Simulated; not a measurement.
# Vibrational modes of SbAs

SbAs, trigonal, space group R3m (No. 160), with a = 4.010 Å and c = 10.218 Å. The arrows show how the atoms move in two of the vibrations at the zone centre; half a period later all arrows turn round. Modes computed with PBEsol+D3(BJ) by linear response (a plane-wave cutoff of 420 eV and 15 × 15 × 15 k-points), at the computed lattice constants.

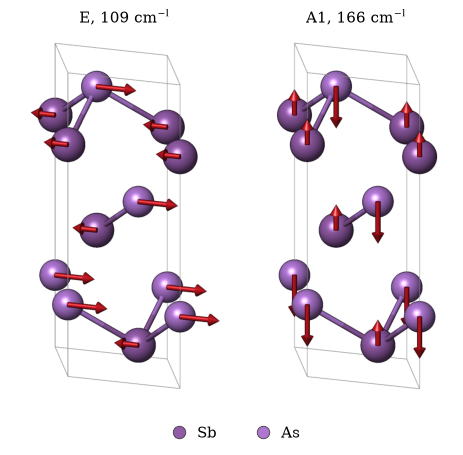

The E mode at 109 cm⁻¹ is twofold, so the motion can also point elsewhere; in it the As and Sb atoms move against each other, As 1.6 times as far as Sb, the inverse of their mass ratio. The A1 mode at 166 cm⁻¹: the As and Sb atoms move against each other, As 1.6 times as far as Sb, the inverse of their mass ratio.

Run time: 36 s on 8 threads of AMD EPYC 9R14 (Zen 4), shared host (DFPT phonons, PBEsol+D3(BJ), SbAs, 2 atoms, k-mesh 15×15×15, cutoff 420 eV).
